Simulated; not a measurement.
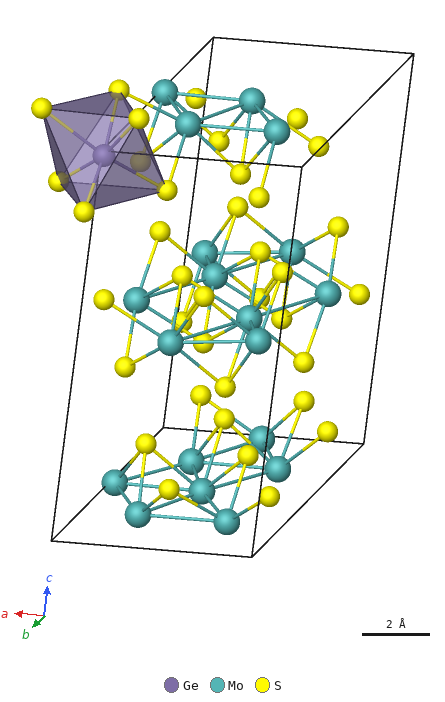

The structure as given in the input (polyhedral view of the cell of the calculation, seen at an oblique angle; polyhedra are completed across the faces of the cell).

## Run report: GeMo15S32, single-point calculation (part 1 of 3)

System: GeMo15S32 (defect cell, 48 atoms in the cell).
Method: DFT PBE, scalar-relativistic, plane waves, PAW, spin-polarised.

The structure derives from an entry of the Crystallography Open Database.

### The input
```yaml
crystal:
  lattice:
    - [6.342, 0.0, 1.0e-06]
    - [0.0, 10.984667, 0.0]
    - [-1.5855, -0.915389, 12.229993]
  atoms:
    - { symbol: Ge, position: [-0.0106686063, -0.009942273, -0.0143721942], spin: 0.2 }
    - { symbol: Mo, position: [0.4848434302, 0.0446494149, 0.0052674154] }
    - { symbol: Mo, position: [0.2752326094, 0.2758214309, 0.0039028188] }
    - { symbol: Mo, position: [0.4214015491, 0.1109701188, 0.5063262474] }
    - { symbol: Mo, position: [0.7103670251, 0.2689010392, 0.0032884089] }
    - { symbol: Mo, position: [0.8408158948, 0.132891632, 0.491916055] }
    - { symbol: Mo, position: [0.526969656, 0.5028379628, 0.0030087171] }
    - { symbol: Mo, position: [0.6694602262, 0.3595018856, 0.5063298869] }
    - { symbol: Mo, position: [-0.0312465869, 0.4894189272, 0.0023786086] }
    - { symbol: Mo, position: [0.0876990159, 0.3817625119, 0.4917319366] }
    - { symbol: Mo, position: [0.7202271838, 0.7263909305, 3.55026e-05] }
    - { symbol: Mo, position: [0.9196254583, 0.6097246149, 0.5068928172] }
    - { symbol: Mo, position: [0.2793936696, 0.7218491567, -0.0016369183] }
    - { symbol: Mo, position: [0.3396396294, 0.6341602293, 0.4918342314] }
    - { symbol: Mo, position: [0.1713149608, 0.8612028025, 0.5065476213] }
    - { symbol: Mo, position: [0.5922321758, 0.884890861, 0.4919029265] }
    - { symbol: S, position: [0.2699511823, 0.1079878381, 0.1292333015], spin: 0.2 }
    - { symbol: S, position: [0.787720241, 0.0991129992, 0.1201733559], spin: 0.2 }
    - { symbol: S, position: [0.5325133052, 0.3576376378, 0.1455427915] }
    - { symbol: S, position: [0.6679590585, 0.2166179892, 0.6417268863] }
    - { symbol: S, position: [0.020963971, 0.3434987595, 0.1301348181] }
    - { symbol: S, position: [0.1601759028, 0.2144990946, 0.6114321163] }
    - { symbol: S, position: [0.7868453872, 0.5997300337, 0.1413142767] }
    - { symbol: S, position: [0.9157738266, 0.4665845119, 0.6414843342] }
    - { symbol: S, position: [0.2804313394, 0.5890812461, 0.1297954568] }
    - { symbol: S, position: [0.4089648426, 0.4640558616, 0.609601677] }
    - { symbol: S, position: [0.0289695811, 0.8380373867, 0.1072015464], spin: 0.2 }
    - { symbol: S, position: [0.1649036851, 0.7182626632, 0.6412423444] }
    - { symbol: S, position: [0.5204723738, 0.8560195126, 0.1104767533] }
    - { symbol: S, position: [0.6589803133, 0.7146643015, 0.6108167506] }
    - { symbol: S, position: [0.4163381147, 0.9681640913, 0.6415283752] }
    - { symbol: S, position: [0.910335703, 0.9646259523, 0.6119495797] }
    - { symbol: S, position: [0.1017655485, 0.0290066409, 0.3872826864] }
    - { symbol: S, position: [0.5947046884, 0.02682624, 0.3560260611] }
    - { symbol: S, position: [0.3502454313, 0.2787417518, 0.3870292085] }
    - { symbol: S, position: [0.4514817228, 0.1698807958, 0.8638229819] }
    - { symbol: S, position: [0.8433467875, 0.2750534395, 0.3565916951] }
    - { symbol: S, position: [0.9675091349, 0.1657495139, 0.8931475175], spin: 0.2 }
    - { symbol: S, position: [0.6010601795, 0.5299272279, 0.3880202742] }
    - { symbol: S, position: [0.7123447413, 0.4042860248, 0.8631593772] }
    - { symbol: S, position: [0.0952698758, 0.525498736, 0.3578360572] }
    - { symbol: S, position: [0.2100165299, 0.4175898155, 0.8749283566] }
    - { symbol: S, position: [0.8522325391, 0.7797996167, 0.3880069074] }
    - { symbol: S, position: [0.9632717905, 0.6609543943, 0.8751695342] }
    - { symbol: S, position: [0.3463740324, 0.7769046109, 0.3566893465] }
    - { symbol: S, position: [0.4704227828, 0.642042249, 0.8581761095] }
    - { symbol: S, position: [0.237591842, 0.9047967756, 0.8840707344], spin: 0.2 }
    - { symbol: S, position: [0.6959207072, 0.907119221, 0.8843905988], spin: 0.2 }
magnetization:
  spin_polarized: true
basis:
  ecutwfc: 420
  fft_grid_basis: typed
kpoints:
  mp_grid: { grid: [2, 1, 1] }
hamiltonian:
  xc: pbe
  pseudopotentials: { kind: paw }
scf:
  occupations: { method: gaussian, width: 0.05 }
output:
  forces: true
  stress: false
  eigenvalues: true
  bader: true
  write_density: true
  volumetric_format: npy
  populations: true
```

Hardware: 4 threads of Arm Neoverse N1, 98 GiB of memory available, shared host.

Run as:
```bash
dft run input.yaml --threads 4 --pin off --max-ram 10240MiB --backend cpu --events-out ev --progress --plain --runs-dir out
```

### The program's output
```
Engine: dft, aarch64-unknown-linux-gnu
Pseudopotentials: kind: paw
Pseudopotential: Ge, paw, valence charge 14, recommended cutoff 420 eV (normal), Ge.paw
Pseudopotential: Mo, paw, valence charge 14, recommended cutoff 420 eV (normal), Mo.paw
Pseudopotential: S, paw, valence charge 6, recommended cutoff 420 eV (normal), S.paw
Functional definition: PBE
  parameter kappa = 0.804
  parameter beta = 0.06672455060314922
  exchange = pbe_x(kappa = kappa, mu = beta*pi^2/3)
  correlation = pbe_c(beta = beta)
Crystal: 48 atoms, lattice volume = 852.000 Å³
Basis set: ecut = 420 eV, 16695 PW (Γ), exchange–correlation on 90×150×180 points (8 copies of the dense FFT grid, shifted against one another)
Bands: 257, of which v1, the nominal top of the filled ones, is band 208 counted from 1 (207 counted from 0)
Symmetry: 1 space group operations
Space group: P1 (ITA 1), of the structure as read, at distance tolerance 9.5e-5 Å
Magnetic group: BNS 1.1 (UNI 1), of the structure as read, at distance tolerance 9.5e-5 Å
k-points: 2
Non-local potential: Ge, projectors of the file, l = 0: 2, l = 1: 2, l = 2: 3, l = 3: 1
Non-local potential: Mo, projectors of the file, l = 0: 3, l = 1: 2, l = 2: 2, l = 3: 1
Non-local potential: S, projectors of the file, l = 0: 2, l = 1: 2, l = 2: 2
PAW form: soft (Blöchl's): semilocal exchange-correlation on the pseudo side does not see the compensation charge
PAW one-centre angular grid: Ge, 590 points (default); XC on 64 Gauss nodes
PAW one-centre angular grid: Mo, 590 points (default); XC on 64 Gauss nodes
PAW one-centre angular grid: S, 110 points (default); XC on 64 Gauss nodes
Starting moments: Σ|m| = 1.4 μB on 7 of 48 sites
Initial wavefunctions: pseudopotential atomic-orbital guess
Functional: x = pbe(κ = 0.804, μ = 0.2195149727645171), c = pbe(β = 0.06672455060314922)
SCF iter   1: F=—  HF=-107545.198148 eV  |F-HF|=—  |Δ(HF+E_count)|=         —  Δρ=4.30e-2 (↑4.24e-2 ↓4.30e-2)  dr2=9.79e1  dr2_m=4.36e-2  M=0.095 μB ∫|m|=0.148 μB  β_m=0.30  ethr=3.10e-3  ⟨swp⟩=6.0  Hψ=3984  notcnv=0
Mixer restart at iter 1: flushing history
preconditioner: auto → Kerker (q_TF=auto, 2.421 Å⁻¹)  [metal: Δε(μ)=0.036 eV  Ē_g=8.477 eV  σ=0.050 eV  W_gap=0.38  n_scr=208 (ndim 8)  ℏωp=21.5 eV  f_vac=0.003  D(μ)=24.54/eV (n_scr^D=170)]
spin=Collinear: Kerker preconditioning applied to the charge; magnetization (m = ρ↑ − ρ↓) channel mixes plain (no charge-response kernel on spin).
SCF iter   2: F=—  HF=-107534.028503 eV  |F-HF|=—  |Δ(HF+E_count)|=    1.12e1  Δρ=2.37e-2 (↑2.31e-2 ↓2.37e-2)  dr2=2.45e1  dr2_m=2.32e-2  M=0.005 μB ∫|m|=0.100 μB  β_m=0.43  ethr=3.10e-3  ⟨swp⟩=3.5  Hψ=1867  notcnv=0  defer=162
preconditioner: auto → Resta (q_TF=auto, 2.421 Å⁻¹)  ε∞=8.1  [insulator: Δε(μ)=0.135 eV  Ē_g=8.052 eV  σ=0.050 eV  W_gap=0.94  n_scr=208 (ndim 8)  ℏωp=21.5 eV  f_vac=0.004  D(μ)=3.37/eV (n_scr^D=8)  ε∞_Penn≈8.1]
spin=Collinear: Resta preconditioning applied to the charge; magnetization (m = ρ↑ − ρ↓) channel mixes plain (no charge-response kernel on spin).
SCF iter   3: F=—  HF=-107531.258753 eV  |F-HF|=—  |Δ(HF+E_count)|=    2.77e0  Δρ=8.92e-3 (↑8.61e-3 ↓8.92e-3)  dr2=3.74e0  dr2_m=3.93e-3  M=0.007 μB ∫|m|=0.051 μB  β_m=0.64  ethr=3.10e-3  ⟨swp⟩=3.0  Hψ=1532  notcnv=0  defer=162
SCF iter   4: F=—  HF=-107530.856691 eV  |F-HF|=—  |Δ(HF+E_count)|=   4.02e-1  Δρ=3.66e-3 (↑3.65e-3 ↓3.66e-3)  dr2=1.04e0  dr2_m=4.74e-5  M=0.006 μB ∫|m|=0.022 μB  β_m=0.59  ethr=8.99e-4  ⟨swp⟩=3.0  Hψ=1551  notcnv=0  defer=162
SCF iter   5: F=—  HF=-107530.782916 eV  |F-HF|=—  |Δ(HF+E_count)|=   7.38e-2  Δρ=1.99e-3 (↑1.99e-3 ↓1.98e-3)  dr2=3.06e-1  dr2_m=4.97e-6  M=0.005 μB ∫|m|=0.011 μB  β_m=0.57  ethr=2.50e-4  ⟨swp⟩=3.0  Hψ=1376  notcnv=0  defer=162
SCF iter   6: F=—  HF=-107530.784681 eV  |F-HF|=—  |Δ(HF+E_count)|=   1.77e-3  Δρ=7.61e-4 (↑7.61e-4 ↓7.57e-4)  dr2=4.22e-2  dr2_m=1.18e-6  M=0.005 μB ∫|m|=0.008 μB  β_m=0.70  ethr=7.35e-5  ⟨swp⟩=2.0  Hψ=1064  notcnv=0  defer=162
SCF iter   7: F=—  HF=-107530.802070 eV  |F-HF|=—  |Δ(HF+E_count)|=   1.74e-2  Δρ=5.00e-4 (↑4.99e-4 ↓5.00e-4)  dr2=2.37e-2  dr2_m=1.75e-7  M=0.004 μB ∫|m|=0.005 μB  β_m=0.67  ethr=1.01e-5  ⟨swp⟩=2.0  Hψ=1424  notcnv=0  defer=162
SCF iter   8: F=—  HF=-107530.802547 eV  |F-HF|=—  |Δ(HF+E_count)|=   4.77e-4  Δρ=2.76e-4 (↑2.76e-4 ↓2.76e-4)  dr2=6.30e-3  dr2_m=2.37e-8  M=0.004 μB ∫|m|=0.005 μB  β_m=0.62  ethr=5.71e-6  ⟨swp⟩=2.0  Hψ=1324  notcnv=0  defer=162
SCF iter   9: F=—  HF=-107530.803153 eV  |F-HF|=—  |Δ(HF+E_count)|=   6.07e-4  Δρ=1.19e-4 (↑1.19e-4 ↓1.19e-4)  dr2=1.42e-3  dr2_m=1.19e-8  M=0.003 μB ∫|m|=0.004 μB  β_m=0.71  ethr=1.51e-6  ⟨swp⟩=2.0  Hψ=1244  notcnv=0  defer=162
SCF iter  10: F=—  HF=-107530.803701 eV  |F-HF|=—  |Δ(HF+E_count)|=   5.48e-4  Δρ=9.44e-5 (↑9.43e-5 ↓9.44e-5)  dr2=9.42e-4  dr2_m=7.04e-9  M=0.003 μB ∫|m|=0.004 μB  β_m=0.66  ethr=3.41e-7  ⟨swp⟩=2.0  Hψ=1296  notcnv=0  defer=162
SCF iter  11: F=—  HF=-107530.803810 eV  |F-HF|=—  |Δ(HF+E_count)|=   1.09e-4  Δρ=4.01e-5 (↑3.99e-5 ↓4.01e-5)  dr2=2.02e-4  dr2_m=4.88e-9  M=0.003 μB ∫|m|=0.004 μB  β_m=0.66  ethr=2.26e-7  ⟨swp⟩=1.5  Hψ=1144  notcnv=0  defer=162
SCF iter  12: F=—  HF=-107530.803853 eV  |F-HF|=—  |Δ(HF+E_count)|=   4.32e-5  Δρ=1.98e-5 (↑1.96e-5 ↓1.98e-5)  dr2=3.16e-5  dr2_m=4.25e-9  M=0.003 μB ∫|m|=0.004 μB  β_m=0.64  ethr=4.86e-8  ⟨swp⟩=2.2  Hψ=1329  notcnv=0  defer=162
SCF iter  13: F=—  HF=-107530.803873 eV  |F-HF|=—  |Δ(HF+E_count)|=   1.95e-5  Δρ=1.10e-5 (↑1.10e-5 ↓1.07e-5)  dr2=1.00e-5  dr2_m=3.70e-9  M=0.003 μB ∫|m|=0.003 μB  β_m=0.59  ethr=7.59e-9  ⟨swp⟩=2.0  Hψ=1469  notcnv=0  defer=162
SCF iter  14: F=—  HF=-107530.803877 eV  |F-HF|=—  |Δ(HF+E_count)|=   3.81e-6  Δρ=5.38e-6 (↑5.38e-6 ↓4.97e-6)  dr2=2.52e-6  dr2_m=3.24e-9  M=0.003 μB ∫|m|=0.003 μB  β_m=0.65  ethr=2.41e-9  ⟨swp⟩=2.0  Hψ=1467  notcnv=0  defer=162
SCF iter  15: F=—  HF=-107530.803878 eV  |F-HF|=—  |Δ(HF+E_count)|=   8.79e-7  Δρ=4.01e-6 (↑4.01e-6 ↓3.84e-6)  dr2=1.30e-6  dr2_m=3.02e-9  M=0.002 μB ∫|m|=0.003 μB  β_m=0.62  ethr=6.07e-10  ⟨swp⟩=2.0  Hψ=1446  notcnv=0  defer=162
SCF iter  16: F=—  HF=-107530.803878 eV  |F-HF|=—  |Δ(HF+E_count)|=   2.67e-7  Δρ=1.76e-6 (↑1.45e-6 ↓1.76e-6)  dr2=1.53e-7  dr2_m=2.52e-9  M=0.002 μB ∫|m|=0.003 μB  β_m=0.71  ethr=3.14e-10  ⟨swp⟩=2.0  Hψ=1467  notcnv=0  defer=162
SCF iter  17: F=—  HF=-107530.803878 eV  |F-HF|=—  |Δ(HF+E_count)|=   1.01e-7  Δρ=1.20e-6 (↑1.10e-6 ↓1.20e-6)  dr2=7.51e-8  dr2_m=2.35e-9  M=0.002 μB ∫|m|=0.003 μB  β_m=0.78  ethr=3.67e-11  ⟨swp⟩=2.0  Hψ=1613  notcnv=0  defer=162
SCF iter  18: F=—  HF=-107530.803878 eV  |F-HF|=—  |Δ(HF+E_count)|=   2.86e-8  Δρ=1.13e-6 (↑1.13e-6 ↓1.13e-6)  dr2=1.07e-7  dr2_m=9.19e-10  M=0.002 μB ∫|m|=0.002 μB  β_m=0.65  ethr=1.80e-11  ⟨swp⟩=2.0  Hψ=1472  notcnv=0  defer=162
SCF iter  19: F=—  HF=-107530.803878 eV  |F-HF|=—  |Δ(HF+E_count)|=  3.35e-10  Δρ=6.13e-7 (↑6.13e-7 ↓4.26e-7)  dr2=2.44e-8  dr2_m=7.93e-10  M=0.002 μB ∫|m|=0.002 μB  β_m=0.62  ethr=1.80e-11  ⟨swp⟩=9.2  Hψ=4309  notcnv=0
SCF iter  20: F=—  HF=-107530.803878 eV  |F-HF|=—  |Δ(HF+E_count)|=   1.62e-9  Δρ=4.70e-7 (↑4.70e-7 ↓2.36e-7)  dr2=5.87e-9  dr2_m=6.86e-10  M=0.002 μB ∫|m|=0.002 μB  β_m=0.81  ethr=5.86e-12  ⟨swp⟩=2.0  Hψ=1876  notcnv=0
SCF iter  21: F=—  HF=-107530.803878 eV  |F-HF|=—  |Δ(HF+E_count)|=   2.62e-9  Δρ=3.74e-7 (↑3.74e-7 ↓2.58e-7)  dr2=4.71e-9  dr2_m=5.66e-10  M=0.002 μB ∫|m|=0.002 μB  β_m=0.90  ethr=1.41e-12  ⟨swp⟩=2.5  Hψ=1874  notcnv=0
SCF iter  22: F=-107530.803878 eV  HF=-107530.803878 eV  |F-HF|=3.73e-9  |Δ(HF+E_count)|=   3.03e-9  Δρ=3.25e-7 (↑3.23e-7 ↓3.25e-7)  dr2=4.57e-9  dr2_m=4.16e-10  M=0.001 μB ∫|m|=0.002 μB  ethr=1.13e-12  ⟨swp⟩=2.8  Hψ=2204  notcnv=0
SCF 1 converged in 22 iterations: F = -107530.803878 eV  dr2 = 4.57e-9
  greatest PAW one-centre occupation: 0.999 electrons in one spin orbital (limit 2), on the Ge atom at site 0 (counted from 0), in its partial waves of l = 2
```

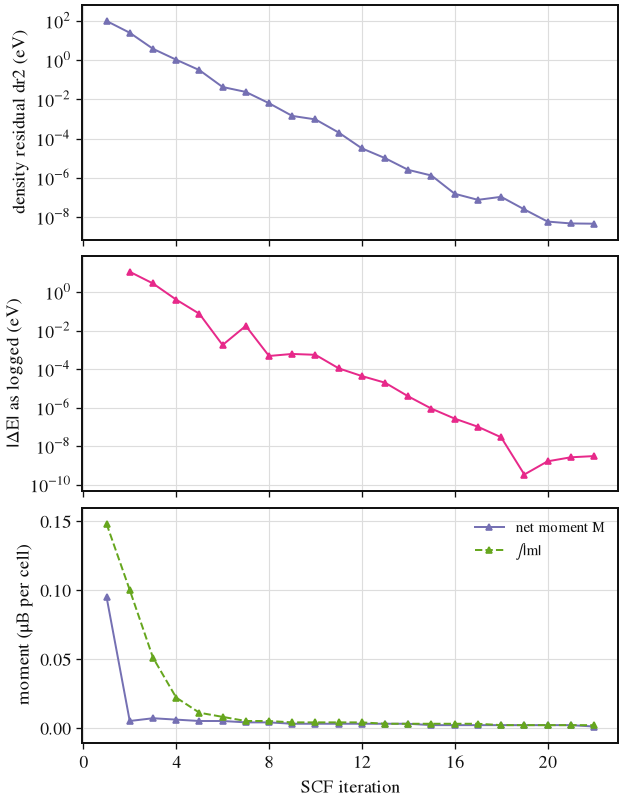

Convergence of the self-consistent field: density residual dr2, size of the energy change and magnetic moment against the SCF iteration. The residual falls almost steadily, with no more than small rises. The net moment stays at 0.0 μB per cell, and ∫|m| falls to zero.

```
SCF converged after 22 iterations
Magnetization: 0.0014 μB (208.0007 up, 207.9993 down)
Absolute magnetization: 0.0017 μB (∫|ρ↑−ρ↓|, with the PAW one-centre terms)
Spin contamination: 0.0000 ħ² per cell (⟨S²⟩ above its minimum at these occupations)
```

Timing: the run behind this (48 atoms in its input) needed 4.7 min (wall time) on 4 threads of Arm Neoverse N1. The machine was shared, so the time is rough. The program was a development build.
